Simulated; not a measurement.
# Structure of InBi

InBi, cubic, space group F4̄3m (No. 216), a = 6.855 Å. This is the relaxed structure, by PBE.

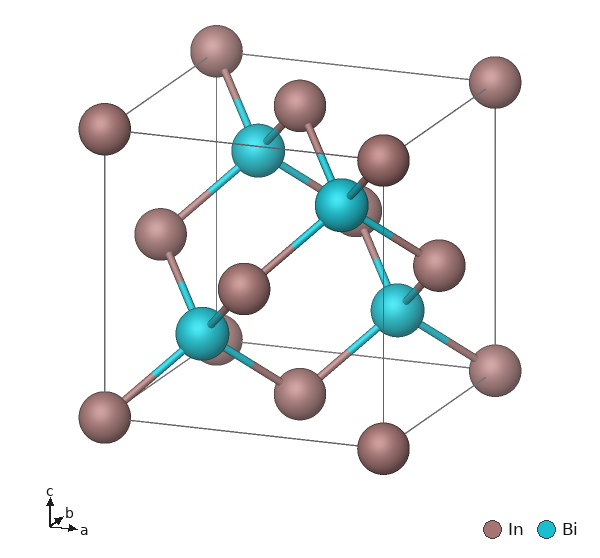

An atom on a face belongs half to this cell, one on an edge a quarter and one at a corner an eighth, since the neighbouring cells share it. That gives:

```
element        place  drawn  share of each  atoms
     In  at a corner      8            1/8      1
     In    on a face      6            1/2      3
     Bi       inside      4              1      4
```

So the cell holds 4 In and 4 Bi, which is four formula units of InBi.

Its volume is 322.09 Å³ and the atoms in it weigh 1295.19 u, so the density is 1295.19 × 1.6605 / 322.09 = 6.68 g/cm³.

The run says nothing on whether this crystal structure is the stable one.

Run time: 33 s on 1 thread of Intel Xeon Platinum 8175M at 2.50GHz (Skylake/Cascade Lake), shared host (cell relaxation, PBE, InBi, 2 atoms, k-mesh 10×10×10, cutoff 420 eV).
